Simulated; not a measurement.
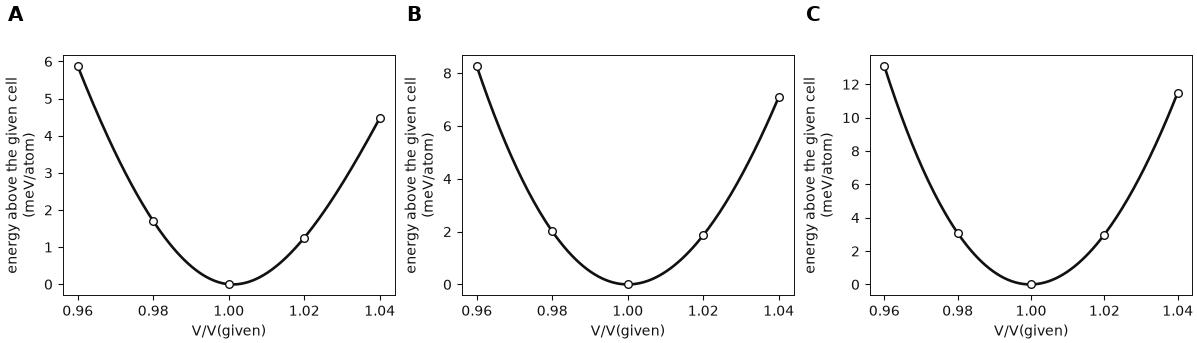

Each panel shows the energy above the given cell against V/V(given) for one of these solids: ScF₃, R32 (No. 155), 16.6 Å³/atom; TlIO₃, R3m (No. 160), 20.4 Å³/atom; VN₂, I4/mcm (No. 140), 7.5 Å³/atom.

Calculation: plane-wave density functional theory, PAW datasets, Gaussian smearing 0.05 eV: equation of state, the given zero-pressure cell scaled in volume with shape and atoms relaxed. Level: PBE with D3(BJ), no spin polarisation. The state reached is without moments.

Which panel belongs to which solid?

Answer. A is TlIO₃ (energy above the given cell from 0.00 meV/atom to 5.87 meV/atom); B is ScF₃ (energy above the given cell from 0.00 meV/atom to 8.26 meV/atom); C is VN₂ (energy above the given cell from 0.00 meV/atom to 13.08 meV/atom).

For TlIO₃, limits of the calculation: a switch of the dispersion coefficients is near; no spin-orbit coupling, which matters for these elements.

Run times: 15 of the runs behind this (inputs of 4 to 6 atoms) took 4.3 to 18 s of wall time each (median 7.5 s), on 4 threads of Arm Neoverse N1 or Arm Neoverse V1. The hosts were shared with other jobs. The program was a development build.
